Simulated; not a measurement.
**Si_C (site 1) in SiC (P6_3mc), charge +1**

Aim: the structure, spin and electronic states of Si_C (site 1) in SiC (P6_3mc) with charge +1. The model is a cell of 108 host atoms with 1 C taken out and 1 Si put in.

Calculated with an electronic-structure code; plane-wave PAW DFT, r2SCAN; relaxation and single points of a defect supercell at fixed charge in a uniform background.

### 1. The starting structure

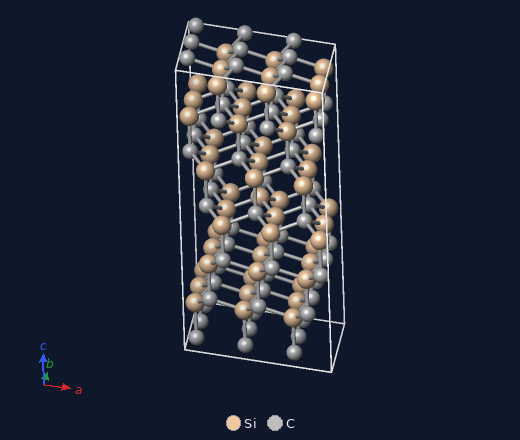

The cell as given, slightly off an axis (silicon light orange, carbon light grey). Bonds to atoms that aren't drawn are left out. Some periodic images of atoms are drawn too.

The cell holds 108 atoms: 55 Si and 53 C. Cell: a = 9.236 Å, b = 9.236 Å, c = 15.108 Å, α = 90.0°, β = 90.0°, γ = 120.0°. It derives from SiC (space group P6_3mc). Nearest the centre at fractional (0.556, 0.444, 0.542): Si59 at 0.00 Å, Si89 at 1.89 Å, Si53 at 1.89 Å, Si101 at 1.89 Å, Si51 at 1.89 Å, C23 at 3.08 Å, C47 at 3.08 Å, C11 at 3.08 Å. The cell carries charge +1.

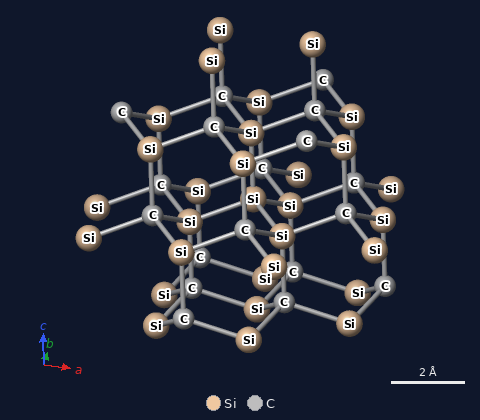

The atoms within 5 Å of the centre.

The host's dielectric constants go in as inputs: (7.09, 7.09, 7.35) for the electrons alone, (10.43, 10.43, 10.95) with the ions, computed on the host (DFPT, PBEsol, on the r2SCAN cell), and a cell off the functional's own equilibrium shifts the ionic part.

The cell's shortest repeat is 9.2 Å.

The run is spin-polarised, with the moment locked to 1 μB.

### 2. Relaxation, r2SCAN

Random displacements of about 0.05 Å break the site symmetry at the start, so that the relaxation can reach a distorted minimum if there is one. Forces are taken at one point at (¼, ¼, ¼). The cell holds 1 electron fewer than the neutral one, with a uniform background that keeps it neutral on the whole. The electron count is odd, so at least one spin is unpaired; this run locks the moment at 1 μB.

The input, qp1_M1.relax/input.yaml:

```yaml
crystal:
  lattice:
    - [9.23599493, 0.0, 0.0]
    - [-4.61799746, 7.99860624, 0.0]
    - [0.0, 0.0, 15.1078644]
  atoms:
    - { symbol: Si, position: [0.11111111, 0.22222222, 0.8329854] }
    - { symbol: Si, position: [0.22222222, 0.11111111, 0.3329854] }
    - { symbol: Si, position: [0.22222222, 0.11111111, 0.66650102] }
[... 1 atom line left out ...]
    - { symbol: Si, position: [0.0, 0.0, 0.49972248] }
[... 3 atom lines left out ...]
    - { symbol: C, position: [0.11111111, 0.22222222, 0.70799668] }
[... 1 atom line left out ...]
    - { symbol: C, position: [0.22222222, 0.11111111, 0.54152848] }
[... 2 atom lines left out ...]
    - { symbol: Si, position: [0.22222222, 0.44444444, 0.3329854] }
    - { symbol: Si, position: [0.22222222, 0.44444444, 0.66650102] }
[... 1 atom line left out ...]
    - { symbol: Si, position: [0.0, 0.33333333, 0.49972248] }
[... 5 atom lines left out ...]
    - { symbol: C, position: [0.22222222, 0.44444444, 0.54152848] }
[... 5 atom lines left out ...]
    - { symbol: Si, position: [0.0, 0.66666667, 0.49972248] }
[... 2 atom lines left out ...]
    - { symbol: C, position: [0.0, 0.66666667, 0.37436694] }
[... 4 atom lines left out ...]
    - { symbol: Si, position: [0.44444444, 0.22222222, 0.8329854] }
    - { symbol: Si, position: [0.55555556, 0.11111111, 0.3329854] }
    - { symbol: Si, position: [0.55555556, 0.11111111, 0.66650102] }
[... 1 atom line left out ...]
    - { symbol: Si, position: [0.33333333, 0.0, 0.49972248] }
[... 2 atom lines left out ...]
    - { symbol: C, position: [0.33333333, 0.0, 0.37436694] }
    - { symbol: C, position: [0.44444444, 0.22222222, 0.70799668] }
[... 1 atom line left out ...]
    - { symbol: C, position: [0.55555556, 0.11111111, 0.54152848] }
[... 1 atom line left out ...]
    - { symbol: Si, position: [0.44444444, 0.55555556, 0.8329854] }
    - { symbol: Si, position: [0.55555556, 0.44444444, 0.3329854] }
    - { symbol: Si, position: [0.55555556, 0.44444444, 0.66650102] }
[... 1 atom line left out ...]
    - { symbol: Si, position: [0.33333333, 0.33333333, 0.49972248] }
[... 2 atom lines left out ...]
    - { symbol: C, position: [0.33333333, 0.33333333, 0.37436694] }
    - { symbol: C, position: [0.44444444, 0.55555556, 0.70799668] }
[... 1 atom line left out ...]
    - { symbol: Si, position: [0.55555556, 0.44444444, 0.54152848] }
[... 2 atom lines left out ...]
    - { symbol: Si, position: [0.55555556, 0.77777778, 0.3329854] }
    - { symbol: Si, position: [0.55555556, 0.77777778, 0.66650102] }
[... 1 atom line left out ...]
    - { symbol: Si, position: [0.33333333, 0.66666667, 0.49972248] }
[... 2 atom lines left out ...]
    - { symbol: C, position: [0.33333333, 0.66666667, 0.37436694] }
[... 2 atom lines left out ...]
    - { symbol: C, position: [0.55555556, 0.77777778, 0.54152848] }
[... 5 atom lines left out ...]
    - { symbol: Si, position: [0.66666667, 0.0, 0.49972248] }
[... 3 atom lines left out ...]
    - { symbol: C, position: [0.77777778, 0.22222222, 0.70799668] }
[... 3 atom lines left out ...]
    - { symbol: Si, position: [0.77777778, 0.55555556, 0.8329854] }
    - { symbol: Si, position: [0.88888889, 0.44444444, 0.3329854] }
    - { symbol: Si, position: [0.88888889, 0.44444444, 0.66650102] }
[... 1 atom line left out ...]
    - { symbol: Si, position: [0.66666667, 0.33333333, 0.49972248] }
[... 2 atom lines left out ...]
    - { symbol: C, position: [0.66666667, 0.33333333, 0.37436694] }
    - { symbol: C, position: [0.77777778, 0.55555556, 0.70799668] }
[... 1 atom line left out ...]
    - { symbol: C, position: [0.88888889, 0.44444444, 0.54152848] }
[... 2 atom lines left out ...]
    - { symbol: Si, position: [0.88888889, 0.77777778, 0.3329854] }
    - { symbol: Si, position: [0.88888889, 0.77777778, 0.66650102] }
[... 1 atom line left out ...]
    - { symbol: Si, position: [0.66666667, 0.66666667, 0.49972248] }
[... 2 atom lines left out ...]
    - { symbol: C, position: [0.66666667, 0.66666667, 0.37436694] }
    - { symbol: C, position: [0.77777778, 0.88888889, 0.70799668] }
[... 1 atom line left out ...]
    - { symbol: C, position: [0.88888889, 0.77777778, 0.54152848] }
    - { symbol: C, position: [0.77777778, 0.88888889, 0.04152848] }
  host:
    repeats: [3, 3, 1]
    atoms:
      - { symbol: Si, position: [0.33333333, 0.66666667, 0.8329854] }
      - { symbol: Si, position: [0.66666667, 0.33333333, 0.3329854] }
      # ... 10 more atoms of the perfect host
total_charge: 1
basis:
  ecutwfc: 500
  xc_grid: 2
hamiltonian:
  xc: r2scan
  pseudopotentials: { kind: paw, paw: { folder: soft_1 } }
kpoints:
  mp_grid: { grid: [1, 1, 1], shift: [0.25, 0.25, 0.25] }
magnetization:
  spin_polarized: true
  initial_magnetization: 1
  spin_locking: { lock_magnetization: hard }
scf:
  occupations: { method: fixed }
  max_iter: 100
output:
  forces: true
  charged_corrections:
    epsilon: [7.09, 7.09, 7.35]
    static_epsilon: [10.43, 10.43, 10.95]
    defect_position: [0.555556, 0.444444, 0.541528]
relax:
  f_tol: 0.02
  max_steps: 80
  random_displacement: { amplitude: 0.05, seed: 5896 }
checkpoint:
  write: "../qp1_M1.relax.run"
  compress: false
  write_wavefunctions: true
  write_every: 100000
```

Run with:

```
dft run input.yaml --threads 8 --pin off --max-ram 15073MiB --backend cpu --events-out ev --progress --plain --runs-dir out
```

Numbers of over 12 decimals in the logs are rounded to 6 here.

What it wrote:

```text
[... repeated set-up lines and file paths are left out, and long positions are rounded to six places ...]
Warning: This run holds its total moment fixed (magnetization.spin_locking.lock_magnetization: hard) and mixes its density by anderson or broyden (scf.mixing.algorithm, typed or taken by auto). [...]
Engine: dft, aarch64-unknown-linux-gnu
Pseudopotentials: kind: paw
Pseudopotential: Si, paw, valence charge 4, recommended cutoff 500 eV (meta_gga), soft_1/Si.paw
Pseudopotential: C, paw, valence charge 4, recommended cutoff 500 eV (meta_gga), soft_1/C.paw
Functional definition: r2SCAN
  parameter k0 = 0.174
  parameter k1 = 0.065
  parameter a1 = 4.9479
  exchange = r2scan_x(k0 = k0, k1 = k1, a1 = a1)
  correlation = r2scan_c
Crystal: 108 atoms, lattice volume = 1116.095 Å³
Basis set: ecut = 500 eV, 28399 PW (Γ), exchange–correlation on 144×144×240 points (8 copies of the dense FFT grid, shifted against one another)
Bands: 324, of which v1, the nominal top of the filled ones, is band 216 counted from 1 (215 counted from 0)
Symmetry: 1 space group operations
k-points: 1
Non-local potential: Si, projectors of the file, l = 0: 2, l = 1: 2, l = 2: 1
Non-local potential: C, projectors of the file, l = 0: 2, l = 1: 2, l = 2: 1
PAW form: soft (Blöchl's): semilocal exchange-correlation on the pseudo side does not see the compensation charge
PAW frozen core: Si, regenerated for the run's functional (the file was generated under x = pbe(κ = 0.804, μ = 0.219515), c = pbe(β = 0.066725))
PAW frozen core: C, regenerated for the run's functional (the file was generated under x = pbe(κ = 0.804, μ = 0.219515), c = pbe(β = 0.066725))
PAW one-centre angular grid: Si, 302 points (default); XC on 160 Gauss nodes
PAW one-centre angular grid: C, 302 points (default); XC on 219 of its mesh's 2255 points in the sphere
Initial density: superposition of atomic densities (chi_scale 0.1, normalization cell)
Starting moments: Σ|m| = 1 μB on 108 of 108 sites
Initial wavefunctions: pseudopotential atomic-orbital guess
Functional: x = r2scan, c = r2scan; τ floored in thin density (d = 2e-4 eV/Å³)
SCF iter   1: F=—  HF=-48592.142058 eV  |F-HF|=—  |Δ(HF+E_count)|=         —  Δρ=7.21e-2 (↑7.21e-2 ↓7.14e-2)  dr2=2.83e2  dr2_τ=7.31e0  dr2_m=1.32e-2  M=1.000 μB ∫|m|=1.004 μB  β_m=1.20  ethr=3.10e-3  ⟨swp⟩=5.0  Hψ=2226  notcnv=0  defer=206
preconditioner: auto → Resta (q_TF=auto, 2.328 Å⁻¹)  ε∞=3.9  [insulator: Δε(μ)=0.129 eV  Ē_g=13.657 eV  n_scr=244 (ndim 8)  ℏωp=23.1 eV  f_vac=0.000  ε∞_Penn≈3.9]
spin=Collinear: Resta preconditioning applied to the charge; magnetization (m = ρ↑ − ρ↓) channel mixes plain (no charge-response kernel on spin).
SCF iter   2: F=—  HF=-48536.291858 eV  |F-HF|=—  |Δ(HF+E_count)|=    5.59e1  Δρ=4.18e-2 (↑4.18e-2 ↓4.16e-2)  dr2=9.26e1  dr2_τ=3.91e-1  dr2_m=2.87e-3  M=1.000 μB ∫|m|=1.169 μB  β_m=1.20  ethr=3.10e-3  ⟨swp⟩=3.0  Hψ=1109  notcnv=0  defer=212  κ⁻¹=1.0e0(r=1)
SCF iter   3: F=—  HF=-48519.218579 eV  |F-HF|=—  |Δ(HF+E_count)|=    1.71e1  Δρ=1.59e-2 (↑1.59e-2 ↓1.59e-2)  dr2=8.09e0  dr2_τ=3.50e-2  dr2_m=1.83e-3  M=1.000 μB ∫|m|=1.271 μB  β_m=1.20  ethr=3.10e-3  ⟨swp⟩=3.0  Hψ=890  notcnv=0  defer=211  κ⁻¹=6.2e-2(r=2)
SCF iter   4: F=—  HF=-48519.909092 eV  |F-HF|=—  |Δ(HF+E_count)|=   6.91e-1  Δρ=1.04e-2 (↑1.04e-2 ↓1.03e-2)  dr2=2.79e0  dr2_τ=1.46e-2  dr2_m=1.34e-4  M=1.000 μB ∫|m|=1.222 μB  β_m=1.20  ethr=1.88e-3  ⟨swp⟩=3.0  Hψ=994  notcnv=0  defer=213  κ⁻¹=4.0e-3(r=3)
SCF iter   5: F=—  HF=-48520.339228 eV  |F-HF|=—  |Δ(HF+E_count)|=   4.30e-1  Δρ=1.46e-3 (↑1.35e-3 ↓1.46e-3)  dr2=9.90e-2  dr2_τ=8.00e-4  dr2_m=4.00e-4  M=1.000 μB ∫|m|=1.169 μB  β_m=1.20  ethr=6.46e-4  ⟨swp⟩=3.0  Hψ=775  notcnv=0  defer=213  κ⁻¹=1.6e-4(r=4)
SCF iter   6: F=—  HF=-48520.345606 eV  |F-HF|=—  |Δ(HF+E_count)|=   6.38e-3  Δρ=7.24e-4 (↑7.24e-4 ↓6.86e-4)  dr2=1.95e-2  dr2_τ=1.22e-4  dr2_m=3.39e-4  M=1.000 μB ∫|m|=1.195 μB  β_m=1.20  ethr=2.30e-5  ⟨swp⟩=4.5  Hψ=830  notcnv=0  defer=213  κ⁻¹=6.7e-5(r=5)
SCF iter   7: F=—  HF=-48520.348417 eV  |F-HF|=—  |Δ(HF+E_count)|=   2.81e-3  Δρ=4.61e-4 (↑4.61e-4 ↓4.60e-4)  dr2=6.37e-3  dr2_τ=3.90e-5  dr2_m=2.70e-5  M=1.000 μB ∫|m|=1.195 μB  β_m=1.20  ethr=4.53e-6  ⟨swp⟩=3.0  Hψ=825  notcnv=0  defer=213  κ⁻¹=2.0e-5(r=6)
SCF iter   8: F=—  HF=-48520.349148 eV  |F-HF|=—  |Δ(HF+E_count)|=   7.31e-4  Δρ=2.27e-4 (↑2.25e-4 ↓2.27e-4)  dr2=1.30e-3  dr2_τ=1.19e-5  dr2_m=1.45e-5  M=1.000 μB ∫|m|=1.192 μB  β_m=1.20  ethr=1.48e-6  ⟨swp⟩=2.0  Hψ=977  notcnv=0  defer=213  κ⁻¹=4.0e-6(r=7)
SCF iter   9: F=—  HF=-48520.349703 eV  |F-HF|=—  |Δ(HF+E_count)|=   5.55e-4  Δρ=8.94e-5 (↑8.85e-5 ↓8.94e-5)  dr2=2.98e-4  dr2_τ=1.63e-6  dr2_m=1.65e-6  M=1.000 μB ∫|m|=1.193 μB  β_m=1.20  ethr=3.02e-7  ⟨swp⟩=2.0  Hψ=767  notcnv=0  defer=213  κ⁻¹=1.3e-6(r=8)
SCF iter  10: F=—  HF=-48520.349792 eV  |F-HF|=—  |Δ(HF+E_count)|=   8.96e-5  Δρ=3.05e-5 (↑2.96e-5 ↓3.05e-5)  dr2=3.74e-5  dr2_τ=2.00e-7  dr2_m=8.18e-7  M=1.000 μB ∫|m|=1.192 μB  β_m=1.20  ethr=6.92e-8  ⟨swp⟩=3.0  Hψ=884  notcnv=0  defer=213  κ⁻¹=3.7e-7(r=8)
[...]
NSCF: frozen V_eff on 1 k-points
the band table was solved once a step of the walk had ended and its energy, with any forces and stress, was formed, with the checks that follow a solve (3472 applications of the Hamiltonian). They found nothing against the state; [...]
iter 1 solved again at ethr=2.75e-12 eV; its pass at ethr=3.10e-3 eV (dr2=1.19e-8 eV) is discarded
SCF iter   1: F=—  HF=-48528.949665 eV  |F-HF|=—  |Δ(HF+E_count)|=         —  Δρ=6.04e-7 (↑5.75e-7 ↓6.04e-7)  dr2=1.19e-8  dr2_τ=6.28e-11  dr2_m=3.78e-10  M=1.000 μB ∫|m|=1.131 μB  β_m=1.20  ethr=2.75e-12  ⟨swp⟩=1.0  Hψ=1800  notcnv=0
SCF iter   2: F=-48528.949665 eV  HF=-48528.949665 eV  |F-HF|=2.15e-9  |Δ(HF+E_count)|=   3.51e-9  Δρ=4.29e-7 (↑4.07e-7 ↓4.29e-7)  dr2=6.32e-9  dr2_τ=2.67e-11  dr2_m=4.71e-11  M=1.000 μB ∫|m|=1.131 μB  ethr=2.75e-12  ⟨swp⟩=3.0  Hψ=1412  notcnv=0
SCF 10 converged in 2 iterations: F = -48528.949665 eV  dr2 = 6.32e-9
NSCF: frozen V_eff on 1 k-points
the band table was solved once a step of the walk had ended and its energy, with any forces and stress, was formed, with the checks that follow a solve (2096 applications of the Hamiltonian). They found nothing against the state; [...]
SCF converged after 2 iterations
Stability not checked: this state was not tested for a lower state beside it, because the mixer in use, unlike msr1, does not test its closes by its own steps (another_mixer; see scf.mixing.algorithm and scf.lower_state_search)
Magnetization: 1.0000 μB (216.0000 up, 215.0000 down)
Absolute magnetization: 1.1348 μB (∫|ρ↑−ρ↓|, with the PAW one-centre terms)
Spin contamination: 0.0037 ħ² per cell (⟨S²⟩ above its minimum at these occupations)
Per-site moments (μB) at R_I (Å): [(-2.486370249823405e-5, 0.775156), (-2.361730246939018e-5, 0.769268), (-2.3703934750559972e-5, 0.773962), [... 105 left out ...]
Free energy (F): -48528.949665 eV
Harris-Foulkes:  -48528.949665 eV  (|F-HF|=2.15e-9)
Internal energy: -48528.949665 eV  (E = F + TS)
E sigma→0 (E₀):  -48528.949665 eV
Fermi energy:    9.456659 (↑ 9.419476, ↓ 9.456659) eV
--- Per-component energies (eV) ---
  E_band       = 1394.050349
  E_kinetic    = 7168.630947
  E_local      = -5100.882626  (includes V_loc(G=0)·N_el)
  E_nonlocal   = 2385.597675
  E_hartree    = 1746.090156
  E_xc         = -5482.418772
  E_vxc        = -6346.275926  (∫ρ·V_xc dr)
  E_paw        = -33892.394453  (= ΣΔE_a)
  E_vpaw       = -499.511110  (= ΣTr[D̂ρ^β])
  E_aug_tail   = 0.000814  (compensation charges beyond the density's cutoff)
  E_vtau       = 294.310113  (kinetic-family band-sum trace: ∫τ·v_τ [+ j·A + Jᵃ·Aᵃ] dr)
  E_ewald      = -15348.056570
  E_core_change = -5.516836  (= ΣΔE_core)
  E_smearing   = -0.000000  (= −TS)
  E_closure    = 0.000000  (closes the sum)
  E_deformation_potential = 18.196918  (in the stress; not in F)
  Σ components = -48528.949665   (vs F -48528.949665, Δ=0.00e0)
--- Forces (eV/Å), atoms counted from 1 ---
  atom   1  Si     0.00075730    -0.00105672    -0.00273140
  atom   2  Si     0.00002476     0.00108552     0.00273769
  [... 8 atoms left out ...]
  atom  11  C     -0.00095368     0.00030611     0.00036975
  [... 11 atoms left out ...]
  atom  23  C     -0.00485723    -0.00136910    -0.00064387
  [... 23 atoms left out ...]
  atom  47  C      0.00230278    -0.00138675    -0.00284452
  [... 3 atoms left out ...]
  atom  51  Si     0.00903452    -0.00708376    -0.00684456
  [... 1 atom left out ...]
  atom  53  Si     0.00259317    -0.00533160    -0.00702145
  [... 5 atoms left out ...]
  atom  59  Si     0.00263192    -0.00388169     0.00534166
  [... 11 atoms left out ...]
  atom  71  C     -0.00088180     0.00419681    -0.00077339
  [... 17 atoms left out ...]
  atom  89  Si     0.00032189     0.00005251     0.00446894
  [... 11 atoms left out ...]
  atom 101  Si     0.00444294     0.00412390    -0.00845856
  [... 5 atoms left out ...]
  atom 107  C      0.00000371     0.00112710     0.00022884
  [... 1 atom left out ...]
  max |Σ_I F_I| component: 4.17e-2 eV/Å
--- Charged-cell corrections in eV (Makov–Payne, q = +1.000 e, ε = [10.430, 10.430, 10.950]) ---
  F (periodic)     = -48528.949665  (uncorrected; the corrections below are reported, never added to it)
  E_corr1          = +0.166523  (monopole, q²α_M/2ε̄L, of the cell on which ε is isotropic)
  F Makov-Payne    = -48528.783142  (F + E_corr1; no measured alignment; for a localised charge, not one spread in a band: unchecked)
  no potential alignment in this run, which stands beside a crystal: run the host's input off dft write-host-input, and read the two finished runs by dft place-levels (neither reads a slab, a wire or a sheet, whose cell leaves a vacuum)
--- Band table (eV) ---
  k-point 0 ↑: bands = ["-6.4171", "-6.1162", "-5.9645", "-5.8798", [... 316 left out ...] "18.1700", "18.2213", "18.2449", "18.2667"]
  k-point 0 ↓: bands = ["-6.4008", "-6.1077", "-5.9426", "-5.8665", [... 316 left out ...] "18.1847", "18.2308", "18.2569", "18.2758"]
--- Relaxed structure (9 steps of the walk, 8 accepted, 0 SCFs on fresh bases) ---
  F+E_penalty+E_count = -48528.94966507 eV   max|allowed force component| = 9.023e-3 eV/Å
  atoms:
    - { symbol: Si, position: [0.111914, 0.222492, 0.833461] }
    - { symbol: Si, position: [0.220112, 0.110343, 0.329739] }
    [... 8 atoms left out ...]
    - { symbol: C, position: [0.217471, 0.106472, 0.541780] }
    [... 11 atoms left out ...]
    - { symbol: C, position: [0.219059, 0.446408, 0.541840] }
    [... 23 atoms left out ...]
    - { symbol: C, position: [0.553569, 0.108811, 0.542100] }
    [... 3 atoms left out ...]
    - { symbol: Si, position: [0.556934, 0.444294, 0.686656] }
    [... 1 atom left out ...]
    - { symbol: Si, position: [0.303015, 0.316721, 0.492047] }
    [... 5 atoms left out ...]
    - { symbol: Si, position: [0.553857, 0.447423, 0.544371] }
    [... 11 atoms left out ...]
    - { symbol: C, position: [0.554809, 0.782131, 0.541849] }
    [... 17 atoms left out ...]
    - { symbol: Si, position: [0.682757, 0.318271, 0.491601] }
    [... 11 atoms left out ...]
    - { symbol: Si, position: [0.684513, 0.698195, 0.492048] }
    [... 5 atoms left out ...]
    - { symbol: C, position: [0.894826, 0.783853, 0.541783] }
    [... 1 atom left out ...]
```

It took 6.1 min on 8 threads of Arm Neoverse V1, shared host; peak memory 5.3 GiB.

The steps of the relaxation:

```csv
step,energy less that of the first step (eV),largest force component (eV/Å)
1,0.0000,11.5436
2,-6.6450,3.3676
3,-8.5055,0.7314
4,-7.9506,2.5092
5,-8.5650,0.3023
6,-8.5902,0.1650
7,-8.5949,0.2628
8,-8.5995,0.0409
9,-8.5999,0.0090
```

Relaxation step 4 was tried and not accepted.

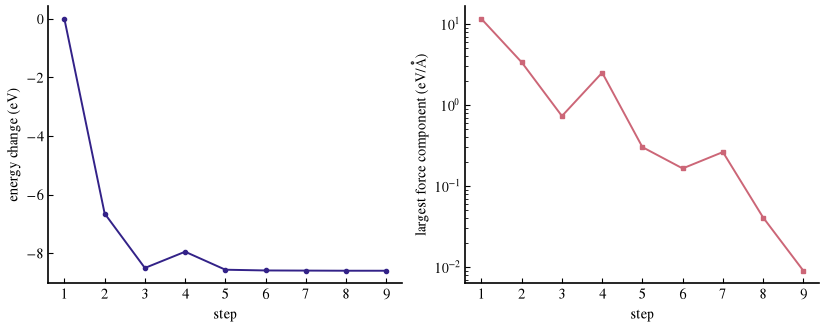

Energy and largest force along the relaxation.

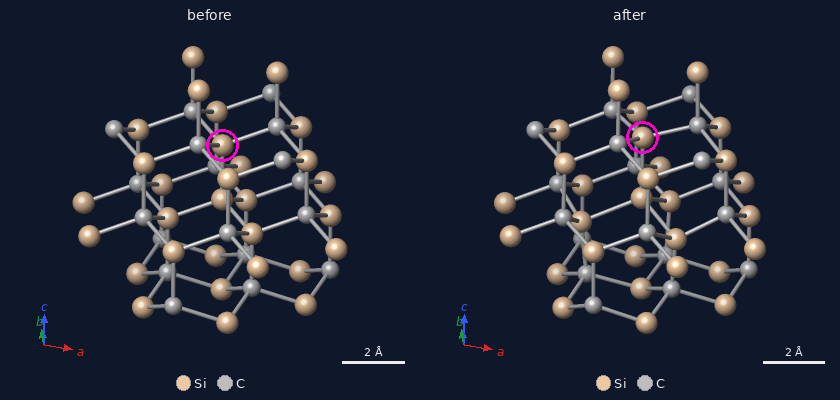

Before and after: the atoms that start within 5 Å of the centre. Si51, which moves most, is ringed if it is among them.

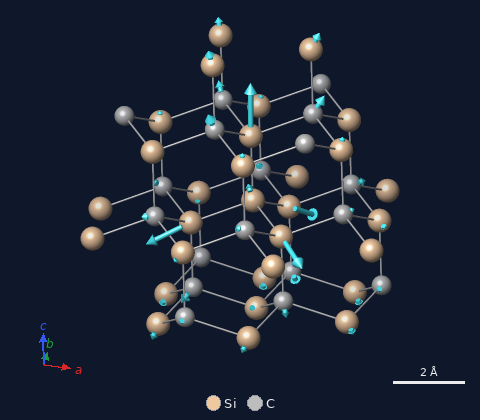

Displacements in the relaxation from the typed sites near the centre, exaggerated, the mean shift taken out; the longest in the cell stands for 0.31 Å.

The atoms that moved most (Å, from the sites as typed, ahead of the random displacement, the mean shift of all atoms taken out):

```csv
atom,dx,dy,dz,length
Si51,0.015,-0.008,0.306,0.307
Si89,0.220,-0.128,-0.121,0.281
Si101,0.021,0.245,-0.114,0.271
Si53,-0.202,-0.140,-0.114,0.271
C45,0.003,-0.052,0.082,0.097
C93,0.047,0.023,0.082,0.097
C104,-0.006,0.052,-0.069,0.087
C56,-0.047,-0.020,-0.069,0.086
```

The largest force component ends at 0.0090 eV/Å, within the tolerance of 0.02 eV/Å. The energy fell by 8.60 eV, counted from the randomly displaced start.

Neighbours of Si59 at the end:

```csv
atom,distance (Å)
Si51,2.150
Si101,2.157
Si53,2.157
Si89,2.213
C71,3.087
C23,3.088
C57,3.103
C95,3.125
C47,3.126
C11,3.128
C107,3.129
C93,3.149
C45,3.150
```

(Part 1 of 2 ends here.)

[Logs are printed without paths, hosts, clocks, repeated set-up lines and the standing remarks that a program may print on its own settings, such as how far it seeks lower states.]

[Hosts, paths, dates, database ids (printed as entryN), source tags and the programs' standing remarks are cut or masked in the printed files.]

[A defect's name tells the site on which it was built; relaxed atoms can leave that site.]

[For some hosts the program warned that the k-mesh of the response run may be too coarse for force constants and the static dielectric constant; such warnings are not shown here.]
